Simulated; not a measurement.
# How the lattice of SiC takes up heat

Moissanite 3C (SiC), cubic, space group F4̄3m (No. 216), with a = 4.357 Å. The phonons behind the curve were computed with r²SCAN by finite displacements in a 4 × 4 × 4 supercell, at the computed lattice constants.

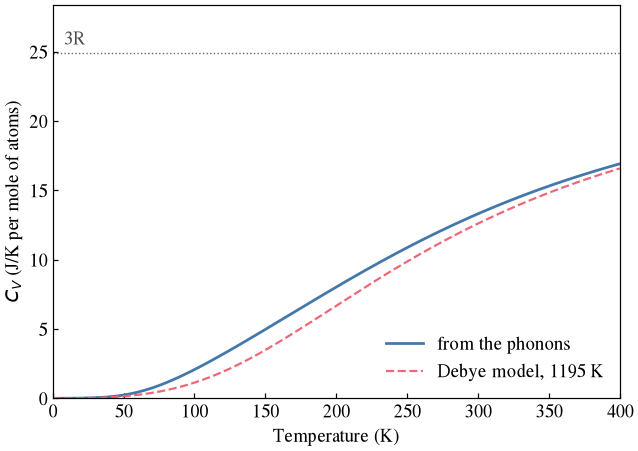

At 300 K the heat capacity is 13.3 J/K per mole of atoms, 53 % of the classical 3R = 24.9. It passes half of the classical value at 282 K. The highest phonon frequency is 979 cm⁻¹, which corresponds to 1409 K: far below that temperature the stiffest modes are hardly excited. The dashed line is a Debye model with 1195 K, taken from the second moment of the spectrum. It departs most near 160 K, where it is 1.5 J/K lower than the sum over the computed modes. The calculation is harmonic and at constant volume, so a measured heat capacity at constant pressure lies somewhat higher at high temperature.

Measured cost: 12 min on 1 × NVIDIA GB200 (shared by up to 2 runs) with 18 threads of Arm Neoverse V2, shared host (finite-displacement phonons and thermal conductivity, r2SCAN, SiC, 2 atoms in the unit cell, k-mesh 12×12×12, cutoff 500 eV, supercell 4×4×4, third-order supercell 4×4×4, dense mesh 25×25×25).
